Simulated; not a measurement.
**Be (P4_2/mnm, 4 atoms in the cell): phonon inputs changed**

Which inputs matter for the phonons of Be (P4_2/mnm, 4 atoms in the cell), and which break the run?

Method: DFT PBEsol, scalar-relativistic, plane waves, norm-conserving pseudopotentials.

This is not the structure that Be takes at ambient pressure and room temperature (hexagonal, No. 194); it is a model or a phase of other conditions.

## Step 1: Set-up

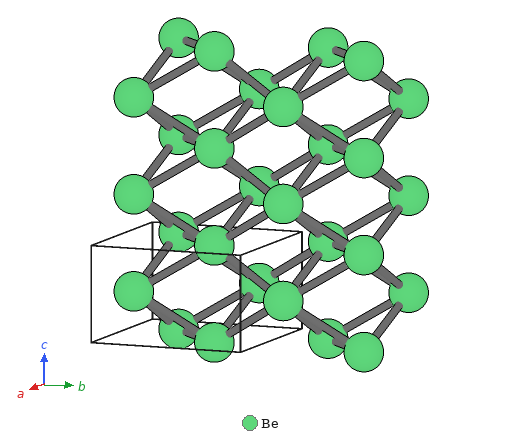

The starting structure, seen slightly off an axis (beryllium green). 1×2×3 cells are drawn. Some periodic images of atoms are drawn too.

As a file:

```cif
data_structure
_symmetry_space_group_name_H-M 'P 1'
_symmetry_Int_Tables_number 1
_cell_length_a 3.7439
_cell_length_b 3.7439
_cell_length_c 2.2763
_cell_angle_alpha 90.000
_cell_angle_beta 90.000
_cell_angle_gamma 90.000
_cell_volume 31.91
loop_
_atom_site_label
_atom_site_type_symbol
_atom_site_fract_x
_atom_site_fract_y
_atom_site_fract_z
_atom_site_occupancy
Be1 Be 0.29723 0.29723 0.00000 1
Be2 Be 0.70277 0.70277 0.00000 1
Be3 Be 0.20277 0.79723 0.50000 1
Be4 Be 0.79723 0.20277 0.50000 1
```

## Step 2: Modes at Γ

The cell comes from relaxations at this level that are not shown. The zone centre comes first: it holds the modes that light can see, as far as symmetry allows. No field response is asked, since the mesh shows no gap.

Contents of input.yaml:

```yaml
crystal:
  lattice:
    - [3.74388236, 0.0, 0.0]
    - [0.0, 3.74388236, 0.0]
    - [0.0, 0.0, 2.2763089883]
  atoms:
    - { symbol: Be, position: [0.2972313811, 0.2972313811, 0.0] }
    - { symbol: Be, position: [0.7027686189, 0.7027686189, 0.0] }
    - { symbol: Be, position: [0.2027686189, 0.7972313811, 0.5] }
    - { symbol: Be, position: [0.7972313811, 0.2027686189, 0.5] }
kpoints:
  mp_grid: { grid: [12, 12, 20] }
hamiltonian:
  xc: pbesol
  pseudopotentials: { kind: nc }
scf:
  occupations: { method: methfessel_paxton, width: 0.2 }
output:
  eigenvalues: true
phonons:
  method: dfpt
```

On the command line:

```
$ dft run input.yaml --threads 4 --pin off --max-ram 7168MiB --backend cpu --events-out ev --progress --plain --runs-dir out
```

Numbers of over 12 decimals in the logs are rounded to 6 here.

Output:

```text
zone centre: on kpoints.mp_grid the ground state, and the responses unless they are solved on pairs of k-points, stand on 814 of the mesh's 2880 k-points, reduced under 2 symmetry operations, with k and −k counted as one. Each operation leaves every solved displacement unchanged or reverses it
Engine: dft, aarch64-unknown-linux-gnu
Pseudopotentials: kind: nc
Pseudopotential: Be, nc, valence charge 4, recommended cutoff 1197.300995 eV (normal), Be.nc.paw (PseudoDojo's, or run here from an input of PseudoDojo's: the run reads no file of this project's for it)
Functional definition: PBEsol
  exchange = pbesol_x
  correlation = pbesol_c
Crystal: 4 atoms, lattice volume = 31.906 Å³
Basis set: ecut = 1197.300995 eV, 3025 PW (Γ), exchange–correlation on 96×96×60 points (8 copies of the dense FFT grid, shifted against one another)
Bands: 12, of which v1, the nominal top of the filled ones, is band 8 counted from 1 (7 counted from 0)
Symmetry: 16 space group operations
k-points: 814 of 2880 (irreducible under 2 space group operations, time reversal used)
Non-local potential: Be, projectors of the file, l = 0: 2, l = 1: 2
Initial density: superposition of atomic densities (chi_scale 0.1, normalization cell)
Initial wavefunctions: pseudopotential atomic-orbital guess
Functional: x = pbesol(κ = 0.804, μ = 0.123457), c = pbesol(β = 0.046)
SCF iter   1: F=—  HF=-1510.915971 eV  |F-HF|=—  |Δ(HF+E_count)|=         —  Δρ=3.87e-2  dr2=1.08e-1  ethr=3.10e-3  ⟨swp⟩=4.9  Hψ=59966  notcnv=0
preconditioner: auto → none  [metal: Δε(μ)=0.033 eV  Ē_g=9.468 eV  σ=0.200 eV  W_gap=0.14  n_scr=8 (ndim 8)  ℏωp=18.6 eV  f_vac=0.000  D(μ)=0.36/eV (n_scr^D=0)  sad-step TF]
SCF iter   2: F=—  HF=-1510.896341 eV  |F-HF|=—  |Δ(HF+E_count)|=   1.96e-2  S|Δr|=    0.00e0  Δρ=2.03e-2  dr2=3.94e-2  ethr=6.72e-4  ⟨swp⟩=1.0  Hψ=16280  notcnv=0
SCF iter   3: F=—  HF=-1510.884002 eV  |F-HF|=—  |Δ(HF+E_count)|=   1.23e-2  S|Δr|=    0.00e0  Δρ=1.63e-3  dr2=7.76e-5  ethr=2.46e-4  ⟨swp⟩=2.1  Hψ=12888  notcnv=0
SCF iter   4: F=—  HF=-1510.884011 eV  |F-HF|=—  |Δ(HF+E_count)|=   9.04e-6  S|Δr|=    0.00e0  Δρ=1.11e-4  dr2=7.10e-7  ethr=4.85e-7  ⟨swp⟩=1.2  Hψ=10230  notcnv=0
SCF iter   5: F=—  HF=-1510.884005 eV  |F-HF|=—  |Δ(HF+E_count)|=   5.50e-6  S|Δr|=    0.00e0  Δρ=3.99e-6  dr2=1.23e-9  ethr=4.44e-9  ⟨swp⟩=2.0  Hψ=11668  notcnv=0
SCF iter   6: F=—  HF=-1510.884005 eV  |F-HF|=—  |Δ(HF+E_count)|=   1.10e-9  S|Δr|=    0.00e0  Δρ=3.18e-7  dr2=2.07e-11  ethr=7.68e-12  ⟨swp⟩=2.6  Hψ=15753  notcnv=0
SCF iter   7: F=-1510.884005 eV  HF=-1510.884005 eV  |F-HF|=2.27e-13  |Δ(HF+E_count)|=  5.00e-12  S|Δr|=    0.00e0  Δρ=4.05e-8  dr2=4.91e-13  ethr=1.00e-12  ⟨swp⟩=5.1  Hψ=36990  notcnv=0
SCF 1 converged in 7 iterations: F = -1510.884005 eV  dr2 = 4.91e-13
DFPT response loops at Γ: preconditioner auto → Kerker (q_TF=auto, 2.432 Å⁻¹) (partly filled bands, converged f_vac=0.000); β = 1.00, the filter's whole step (`scf.mixing.beta` (0.50) is not read by the response loops under this deck's `scf.mixing.preconditioner`; to damp them name `kerker` or `kerker_dos`, under which they read `scf.mixing.beta`, and type it under 1.00, their step now; both keys bind the ground state too); Broyden in place of MSR1
SCF converged after 7 iterations
Stability not checked: this state was not tested for a lower state beside it, because cold or Methfessel-Paxton smearing, or corrected tetrahedra, fill the levels in a way that the test cannot read (fill_not_monotonic; see scf.lower_state_search)
Free energy (F): -1510.884005 eV
Harris-Foulkes:  -1510.884005 eV  (|F-HF|=2.27e-13)
Internal energy: -1510.884056 eV  (E = F + TS)
E sigma→0 (E₀):  -1510.884018 eV
Entropy (-TS):   0.000050 eV (0.013 meV/atom)
Fermi energy:    8.496730 eV
--- Per-component energies (eV) ---
  E_band       = -694.132551
  E_kinetic    = 946.672363
  E_local      = -653.501801  (includes V_loc(G=0)·N_el)
  E_nonlocal   = -1107.706882
  E_hartree    = 229.306748
  E_xc         = -260.437240
  E_vxc        = -338.209729  (∫ρ·V_xc dr)
  E_ewald      = -665.217244
  E_smearing   = 0.000050  (= −TS)
  E_closure    = -0.000000  (closes the sum)
  Σ components = -1510.884005   (vs F -1510.884005, Δ=0.00e0)
--- Band table (eV; the first three rows and the last of 814) ---
  k-point 0: bands = [... 4 lower, -2.6097, 3.5573, 4.1192, 7.5477, 7.5477, 13.3870, 13.3870, 15.9604]
  k-point 1: bands = [... 4 lower, -2.5567, 3.6256, 4.1902, 7.5878, 7.5878, 13.4236, 13.4236, 16.0153]
  k-point 2: bands = [... 4 lower, -2.3976, 3.8304, 4.4031, 7.7063, 7.7063, 13.5334, 13.5334, 14.8546]
  k-point 813: bands = [... 4 lower, 4.7721, 4.7721, 5.1153, 5.1153, 10.3684, 10.3684, 10.3899, 10.3899]
--- Phonons (Γ-DFPT): 2 representative perturbations + reference, on 814 of 2880 k-points (Σ response iterations 8) ---
  k mesh reduced under 2 symmetry operations, with k and −k counted as one. Each operation leaves every solved displacement unchanged or reverses it
  ASR residual: 6.650e-6 → 0.000e0 eV/Å²; symmetrization residual: 5.166e-8 eV/Å²
  ASR residual per site (eV/Å²): 6.65e-6 6.65e-6 6.65e-6 6.65e-6
  Γ frequencies (cm⁻¹): -184.15 0.00 0.00 0.00 477.15 481.62 481.62 596.47 602.45 602.45 615.06 696.88
  non-analytic LO–TO correction: not included (Born effective charges unavailable; polar crystals: no LO–TO splitting at Γ)
```

Run time: 76 s. Hardware: 4 threads of Arm Neoverse V1, shared host; peak memory 3 GiB.

Numbers from this step:

```
volume per atom                                         : 7.977 Å³
gap on the k-mesh                                       : 0 eV
sum-rule residual before enforcement                    : 6.65e-6 eV/Å²
point group                                             : 4/mmm
highest optical mode at the zone centre (no LO-TO term) : 696.9 cm⁻¹
lowest optical zone-centre mode                         : -184.2 cm⁻¹
```

Patterns of degenerate modes are one choice out of their space. Modes at Γ (negative means imaginary):

```csv
mode,frequency (cm⁻¹),symmetry
1,-184.2,B1g
2,0.0,acoustic
3,0.0,acoustic
4,0.0,acoustic
5,477.1,A1g
6,481.6,Eg
7,481.6,Eg
8,596.5,A2g
9,602.5,Eu
10,602.5,Eu
11,615.1,B1u
12,696.9,B2g
```

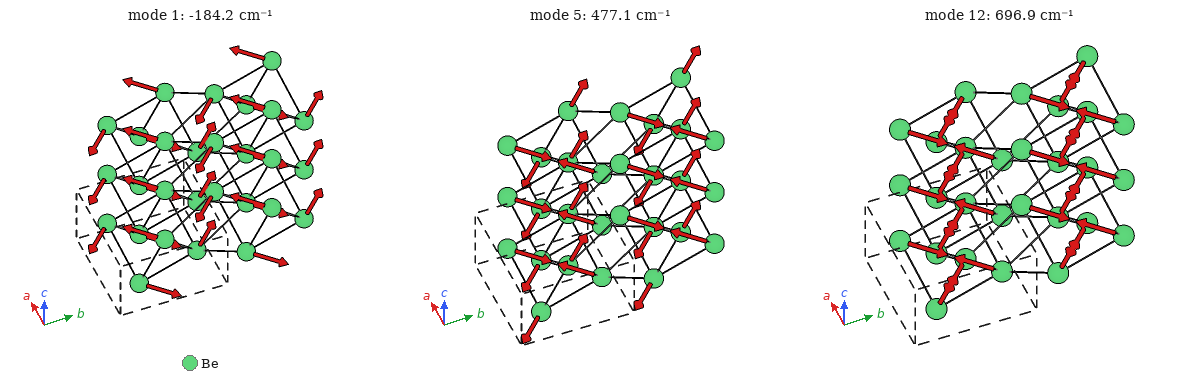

Displacement patterns of modes 1, 5 and 12 at Γ; arrows are exaggerated. 1×2×3 cells are drawn. Some periodic images of atoms are drawn too.

Before it was imposed, the acoustic sum rule was missed by 6.7e-6 eV/Å². Small misses are needed for a sound result but don't prove that mesh and cutoff are converged. The lowest optical mode is imaginary, 184.2i cm⁻¹, so the energy falls along it.

## Step 3: The dispersion

Stability and thermal properties need the whole zone. Linear response on a 2×2×2 q mesh gives force constants as far as a supercell of that size would.

Edit input.yaml of step 2 so:

```diff
@@ -21 +21,9 @@
   method: dfpt
+  qmesh: [2, 2, 2]
+  temperatures: { t_max: 1000, t_step: 50 }
+  qpath:
+    path:
+      - [[0.0, 0.0, 0.0], [0.0, 0.5, 0.0], [0.5, 0.5, 0.0], [0.0, 0.0, 0.0], [0.0, 0.0, 0.5], [0.0, 0.5, 0.5], [0.5, 0.5, 0.5], [0.0, 0.0, 0.5]]
+      - [[0.0, 0.5, 0.0], [0.0, 0.5, 0.5]]
+      - [[0.5, 0.5, 0.0], [0.5, 0.5, 0.5]]
+    npoints: 10
```

Output:

```text
Warning: phonons: the dynamical matrix that this run interpolates holds no multipole term above the dipole-dipole one, and a site of this crystal is no centre of inversion, so its interpolated transverse optical and acoustic branches and sound speeds can stay off near Gamma, and the density of states and the thermodynamics with them. What a run solves at a wave vector of phonons.qpoints, Gamma apart, where the deck admits one, is free of this, and under fd what a larger phonons.supercell samples
[...]
Crystal: 4 atoms, lattice volume = 31.906 Å³
Basis set: ecut = 1197.300995 eV, 3025 PW (Γ), exchange–correlation on 96×96×60 points (8 copies of the dense FFT grid, shifted against one another)
Bands: 12, of which v1, the nominal top of the filled ones, is band 8 counted from 1 (7 counted from 0)
Symmetry: 16 space group operations
k-points: 308 of 2880
[...]
SCF iter   1: F=—  HF=-1510.915971 eV  |F-HF|=—  |Δ(HF+E_count)|=         —  Δρ=3.87e-2  dr2=1.08e-1  ethr=3.10e-3  ⟨swp⟩=4.8  Hψ=22597  notcnv=0
[...]
SCF iter   7: F=-1510.884005 eV  HF=-1510.884005 eV  |F-HF|=4.55e-13  |Δ(HF+E_count)|=  6.82e-12  S|Δr|=    0.00e0  Δρ=4.04e-8  dr2=4.86e-13  ethr=1.00e-12  ⟨swp⟩=5.1  Hψ=13924  notcnv=0
SCF 1 converged in 7 iterations: F = -1510.884005 eV  dr2 = 4.86e-13
[...]
iter 1 solved again at ethr=4.39e-10 eV; its pass at ethr=3.10e-3 eV (dr2=7.03e-8 eV) is discarded
[...]
SCF iter   2: F=-1510.884005 eV  HF=-1510.884005 eV  |F-HF|=4.55e-13  |Δ(HF+E_count)|=   8.25e-8  S|Δr|=    0.00e0  Δρ=2.18e-8  dr2=9.75e-14  ethr=1.00e-12  ⟨swp⟩=4.1  Hψ=12482  notcnv=0
SCF 2 converged in 2 iterations: F = -1510.884005 eV  dr2 = 9.75e-14
phonons: the bands overlap, so this run is a metal and interpolates without the dipole-dipole term. If the crystal is really an insulator or semiconductor, its LO-TO splitting is missing
NSCF: frozen V_eff on 308 k-points
WARN: eigensolver did not converge in 2 slots of this pass, the one above among them; of largest residual over every band (k=280): 1 band(s) unlocked (lowest unlocked band 11, counted from 0; max residual 9.64e-6 eV among the unlocked bands, 9.64e-6 eV over every band); of lowest unlocked band (k=53): band 11
[...]
DFPT response loops at q = (0, 0, 0) (fractional): preconditioner auto → Kerker (q_TF=auto, 2.432 Å⁻¹) (partly filled bands, converged f_vac=0.000); β = 1.00, the filter's whole step (`scf.mixing.beta` (0.50) is not read by the response loops under this deck's `scf.mixing.preconditioner`; to damp them name `kerker` or `kerker_dos`, under which they read `scf.mixing.beta`, and type it under 1.00, their step now; both keys bind the ground state too); Broyden in place of MSR1
[...]
SCF converged after 7 iterations
[...]
Free energy (F): -1510.884005 eV
[...]
Internal energy: -1510.884056 eV  (E = F + TS)
E sigma→0 (E₀):  -1510.884018 eV
Entropy (-TS):   0.000050 eV (0.013 meV/atom)
Fermi energy:    8.496730 eV
[...]
--- Band table (eV; the first three rows and the last of 308) ---
  k-point 0: bands = [... 4 lower, -2.6097, 3.5573, 4.1192, 7.5477, 7.5477, 13.3870, 13.3870, 15.9604]
  k-point 1: bands = [... 4 lower, -2.5567, 3.6256, 4.1902, 7.5878, 7.5878, 13.4236, 13.4236, 16.0153]
  k-point 2: bands = [... 4 lower, -2.3976, 3.8304, 4.4031, 7.7063, 7.7063, 13.5334, 13.5334, 14.8546]
  k-point 307: bands = [... 4 lower, 4.7721, 4.7721, 5.1153, 5.1153, 10.3684, 10.3684, 10.3899, 10.3899]
--- Phonons (Γ-DFPT): 2 representative perturbations + reference (Σ response iterations 6) ---
  ASR residual: 7.688e-6 → 0.000e0 eV/Å²; symmetrization residual: 3.074e-8 eV/Å²
  ASR residual per site (eV/Å²): 7.69e-6 7.69e-6 7.69e-6 7.69e-6
[...]
--- Phonons (arbitrary-q DFPT): 6 irreducible q on the 2×2×2 mesh ---
  q = [0.0000, 0.0000, 0.0000] (star 1, of the zone-centre solve; hermiticity 8.43e-9, symmetrization 7.55e-15): -184.15 -0.00 -0.00 0.00 477.15 481.62 481.62 596.47 602.45 602.45 615.06 696.88
  q = [0.0000, 0.0000, -0.5000] (star 1, 2 solved perturbations in 1287 linear systems a pass and spin channel, the states on 814 of 2880 k-point pairs; hermiticity 2.01e-8, symmetrization 4.43e-14, the responses' own estimated error 5.6e-5 eV/Å²): 338.02 338.02 438.74 438.74 449.83 449.83 466.74 466.74 593.07 593.07 665.31 665.31
  q = [0.0000, -0.5000, 0.0000] (star 2, 3 solved perturbations on 814 of 2880 k-point pairs; hermiticity 3.88e-8, symmetrization 5.84e-14, the responses' own estimated error 3.3e-5 eV/Å²): 223.69 223.69 357.72 357.72 450.77 450.77 527.36 527.36 547.93 547.93 657.85 657.85
[...]
sum rule: each row above includes the acoustic sum rule's correction from the zone centre's row sums; it moved no ω² by more than (0.66 cm⁻¹)²
  mesh force constants: q→R imaginary residual 5.13e-18; ASR residual 7.688e-6 → 0.000e0 eV/Å²; symmetrization residual 8.882e-15 eV/Å²
  interpolated dispersion: 93 rows × 12 modes
  density of states and harmonic sums: on the 18×18×28 q-mesh, interpolated from the force constants of a 2×2×2 supercell (no non-analytic term)
  largest difference from the sums on the solved wave vectors: F 5.78e-2 eV, S 9.47e-5 and C_V 3.70e-5 eV/K
  zero-point energy: 0.362816 eV/cell   skipped modes (ω ≤ 0): 75, of them read as no rigid motion or as one in doubt: 72 (7.088e-2 modes/cell left out, lowest -184.15 cm⁻¹)   left out of the sums: 5.93e-3 of the cell's modes: C_V's classical limit lies that fraction below 3 k_B per atom; for a crystal, a wire or a layer, F and S can be off by more, and a phonons.interpolated_qmesh denser along its periods is the remedy for the sampling
```

The job ended after 4 min (4 threads; peak memory 3 GiB; 16 min of CPU time).

Numbers from this step:

- sum-rule residual before enforcement: 7.69e-6 eV/Å²
- lowest mode on the q mesh (acoustic modes at Γ apart): -184.2 cm⁻¹
- highest frequency at a solved wavevector (no LO-TO term at Γ): 704.4 cm⁻¹

Frequencies (cm⁻¹) solved at each irreducible wavevector; negative means imaginary. Frequencies by wavevector, by row:

```csv
q in reciprocal lattice units,star,mode 1,mode 2,mode 3,mode 4,mode 10,mode 11,mode 12
0 0 0,1,-184.2,0,0,0,602.5,615.1,696.9
0 0 -0.5,1,338,338,438.7,438.7,593.1,665.3,665.3
0 -0.5 0,2,223.7,223.7,357.7,357.7,547.9,657.9,657.9
0 -0.5 -0.5,2,401.1,401.1,414.5,414.5,639.7,660.8,660.8
-0.5 -0.5 0,1,366.5,366.5,424.3,424.3,518.4,647.6,647.6
-0.5 -0.5 -0.5,1,363.5,363.5,490.9,490.9,642.8,704.4,704.4
```

Symmetry leaves 6 wavevectors to solve. The lowest mode among them, the acoustic zeros apart, lies at Γ and is imaginary, 184.2i cm⁻¹, so the energy falls along it.

## Step 4: Test: a key typed from memory

The change under test: a key typed from memory. Against the base run the input also has no q mesh and a cap on SCF iterations.

input.yaml, the sections that differ from step 3:

```yaml
scf:
  occupations: { method: methfessel_paxton, width: 0.2 }
  max_iter: 50
phonons:
  method: dfpt
  dielectrics: [2, 2, 2]
# crystal, kpoints, hamiltonian, output: as in step 3
```

Output:

```text
Error: YAML parse error: error: line 23 column 3: unknown field `dielectrics`, expected one of method, supercell, amplitude, qpath, qmesh, interpolated_qmesh, qpoints, eigenvectors, temperatures, dr2_threshold, exx_dynamical_matrix_threshold, symmetry_images, mixed_precision, dielectric, raman, dynamical_quadrupoles, non_analytic_term, field_mesh, carrier_screening, isolated, response_accuracy, lo_to_directions, rigi [...]
  --> <input>:23:3
   |
21 | phonons:
22 |   method: dfpt
23 |   dielectrics: [2, 2, 2]
   |   ^ unknown field `dielectrics`, expected one of method, supercell, amplitude, qpath, qmesh, interpolated_qmesh, qpoints, eigenvectors, temperatures, dr2_threshold, exx_dynamical_matrix_threshold, symmetry_images, mixed_precision, dielectric, raman, dynamical_quadrupoles, non_analytic_term, field_mesh, carrier_screening, isolated, response_accuracy, lo_to_directions, rigid_motions, displaced_sites, displacement_patterns, masses, electron_phonon_deformation_potentials, third_order, lattice_thermal_conductivity, electrical_resistivity, superconductivity, electron_phonon_force_constants, electron_occupations, carrier_mobility, self_consistent, thermal_expansion, commensurate_couplings
```

Elapsed: 0.02 s, on 4 threads; peak memory 0.023 GiB.

The input was rejected at the start.

The program's message: “Error: YAML parse error: error: line 23 column 3: unknown field `dielectrics`, expected one of method, supercell, amplitude, qpath, qmesh, interpolated_qmesh, qpoints, eigenvectors, temperatures, dr2_ …”

A key was misspelt on purpose.

## Step 5: Test: symmetry off

The change under test: symmetry off. The result should not change, only the cost. Against the base run the input also has no q mesh.

Edit input.yaml of step 4 so:

```diff
@@ -10,2 +10,3 @@
     - { symbol: Be, position: [0.7972313811, 0.2027686189, 0.5] }
+  symmetry: { detect: false }
 kpoints:
@@ -17,3 +18,2 @@
   occupations: { method: methfessel_paxton, width: 0.2 }
-  max_iter: 50
 output:
@@ -22,2 +22 @@
   method: dfpt
-  dielectrics: [2, 2, 2]
```

Output:

```text
[...]
Crystal: 4 atoms, lattice volume = 31.906 Å³
Basis set: ecut = 1197.300995 eV, 3025 PW (Γ), exchange–correlation on 90×90×54 points (8 copies of the dense FFT grid, shifted against one another)
Bands: 12, of which v1, the nominal top of the filled ones, is band 8 counted from 1 (7 counted from 0)
Symmetry: 1 space group operations
k-points: 1444 of 2880 (time reversal used)
[...]
SCF iter   1: F=—  HF=-1510.915973 eV  |F-HF|=—  |Δ(HF+E_count)|=         —  Δρ=3.87e-2  dr2=1.08e-1  ethr=3.10e-3  ⟨swp⟩=4.9  Hψ=106642  notcnv=0
[...]
SCF iter   7: F=-1510.884005 eV  HF=-1510.884005 eV  |F-HF|=5.91e-12  |Δ(HF+E_count)|=  2.78e-10  S|Δr|=    0.00e0  Δρ=1.86e-7  dr2=9.80e-12  ethr=1.00e-12  ⟨swp⟩=4.4  Hψ=75873  notcnv=0
SCF 1 converged in 7 iterations: F = -1510.884005 eV  dr2 = 9.80e-12
[...]
SCF converged after 7 iterations
[...]
Free energy (F): -1510.884005 eV
[...]
Internal energy: -1510.884056 eV  (E = F + TS)
E sigma→0 (E₀):  -1510.884018 eV
Entropy (-TS):   0.000050 eV (0.013 meV/atom)
Fermi energy:    8.496730 eV
[...]
--- Band table (eV; the first three rows and the last of 1444) ---
  k-point 0: bands = [... 4 lower, -2.6097, 3.5573, 4.1192, 7.5477, 7.5477, 13.3870, 13.3870, 15.9604]
  k-point 1: bands = [... 4 lower, -2.5567, 3.6256, 4.1902, 7.5878, 7.5878, 13.4236, 13.4236, 16.0153]
  k-point 2: bands = [... 4 lower, -2.3976, 3.8304, 4.4031, 7.7063, 7.7063, 13.5334, 13.5334, 14.8546]
  k-point 1443: bands = [... 4 lower, 4.7721, 4.7721, 5.1153, 5.1153, 10.3684, 10.3684, 10.3899, 10.3899]
[...]
k mesh reduced under 1 symmetry operation, with k and −k counted as one. Each operation leaves every solved perturbation unchanged. A smaller set is not used because the run's symmetry group and k mesh have no further operation
  ASR residual: 2.966e-5 → 0.000e0 eV/Å²; symmetrization residual: 2.129e-6 eV/Å²
  ASR residual per site (eV/Å²): 2.32e-5 2.40e-5 2.92e-5 2.97e-5
[...]
```

Wall time 9.5 min (4 threads); peak memory 4.9 GiB.

This step gave:

```
sum-rule residual before enforcement : 2.97e-5 eV/Å²
```

Patterns of degenerate modes are one choice out of their space. Modes at Γ (negative means imaginary):

```csv
mode,frequency (cm⁻¹),symmetry
1,-184.2,B1g
2,0.0,acoustic
3,0.0,acoustic
4,0.0,acoustic
5,477.1,A1g
6,481.6,Eg
7,481.6,Eg
8,596.5,A2g
9,602.5,Eu
10,602.5,Eu
11,615.1,B1u
12,696.9,B2g
```

With symmetry off the modes at Γ move by less than 0.1 cm⁻¹.

[end of part 1 of 2]

[Logs are printed without paths, hosts, clocks, repeated set-up lines and the standing remarks that a program may print on its own settings, such as how far it seeks lower states.]

[Hosts, paths, dates, database ids (printed as entryN), source tags and the programs' standing remarks are cut or masked in the printed files.]
